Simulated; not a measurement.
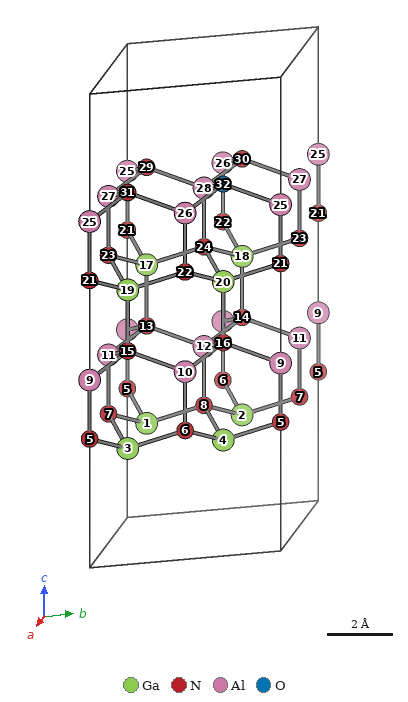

*The starting structure (ball-and-stick view of the cell of the calculation, with the vacuum cut short, seen slightly off an axis; atoms are numbered from 1 in the order of the input). An atom can appear more than once, as a periodic image.*

Geometry relaxation of Al8Ga8N15O (part 1 of 5)

- system: Al8Ga8N15O (slab, 32 atoms in the cell)
- method: DFT LDA, scalar-relativistic, plane waves, PAW, spin-polarised

The structure derives from a Materials Project entry. The input holds or restrains some coordinates. Forces given for the steps count only the free coordinates. It belongs to a series of runs on one base structure; here: O in place of N, atoms relaxed. Figures and captions count atoms from 1; the log counts them from 0 in places.

**The program's output**
```
Engine: dft, x86_64-unknown-linux-gnu
Pseudopotentials: kind: paw
Pseudopotential: Ga, paw, valence charge 13, recommended cutoff 420 eV (normal), Ga.paw
Pseudopotential: N, paw, valence charge 5, recommended cutoff 420 eV (normal), N.paw
Pseudopotential: Al, paw, valence charge 3, recommended cutoff 420 eV (normal), Al.paw
Pseudopotential: O, paw, valence charge 6, recommended cutoff 420 eV (normal), O.paw
Functional definition: SPW92
  exchange = slater_x
  correlation = pw_c
Crystal: 32 atoms, lattice volume = 898.880 Å³
Basis set: ecut = 420 eV, 17595 PW (Γ)
Bands: 137, of which v1, the nominal top of the filled ones, is band 105 counted from 1 (104 counted from 0)
Symmetry: 6 space group operations
k-points: 7 of 36 (time reversal used)
Non-local potential: Ga, projectors of the file, l = 0: 2, l = 1: 2, l = 2: 3, l = 3: 1
Non-local potential: N, projectors of the file, l = 0: 2, l = 1: 2, l = 2: 1
Non-local potential: Al, projectors of the file, l = 0: 2, l = 1: 2, l = 2: 1
Non-local potential: O, projectors of the file, l = 0: 2, l = 1: 2, l = 2: 1
PAW form: soft (Blöchl's): semilocal exchange-correlation on the pseudo side does not see the compensation charge
PAW frozen core: Ga, regenerated for the run's functional, and the local potential with it (the file was generated under x = pbe(κ = 0.804, μ = 0.2195149727645171), c = pbe(β = 0.06672455060314922))
PAW frozen core: N, regenerated for the run's functional, and the local potential with it (the file was generated under x = pbe(κ = 0.804, μ = 0.2195149727645171), c = pbe(β = 0.06672455060314922))
PAW frozen core: Al, regenerated for the run's functional, and the local potential with it (the file was generated under x = pbe(κ = 0.804, μ = 0.2195149727645171), c = pbe(β = 0.06672455060314922))
PAW frozen core: O, regenerated for the run's functional, and the local potential with it (the file was generated under x = pbe(κ = 0.804, μ = 0.2195149727645171), c = pbe(β = 0.06672455060314922))
PAW one-centre angular grid: Ga, 590 points (default); XC on 64 Gauss nodes
PAW one-centre angular grid: N, 110 points (default); XC on 64 Gauss nodes
PAW one-centre angular grid: Al, 110 points (default); XC on 64 Gauss nodes
PAW one-centre angular grid: O, 110 points (default); XC on 64 Gauss nodes
Initial density: superposition of atomic densities (neutral atoms: chi_scale 0, normalization atom)
Starting moments: Σ|m| = 1 μB on 1 of 32 sites
Initial wavefunctions: pseudopotential atomic-orbital guess
Functional: x = slater, c = lda
```

Time and hardware: the LDA relaxation behind this (32 atoms in its input) took 6 min on 4 threads of Intel Xeon Platinum 8259CL (Skylake/Cascade Lake), with a peak memory of 3.2 GiB. The command was `dft run input.yaml --threads 4 --pin off --max-ram 8847MiB --backend cpu --events-out ev --progress --plain --runs-dir out`. The host was shared with other jobs. The program was a development build.
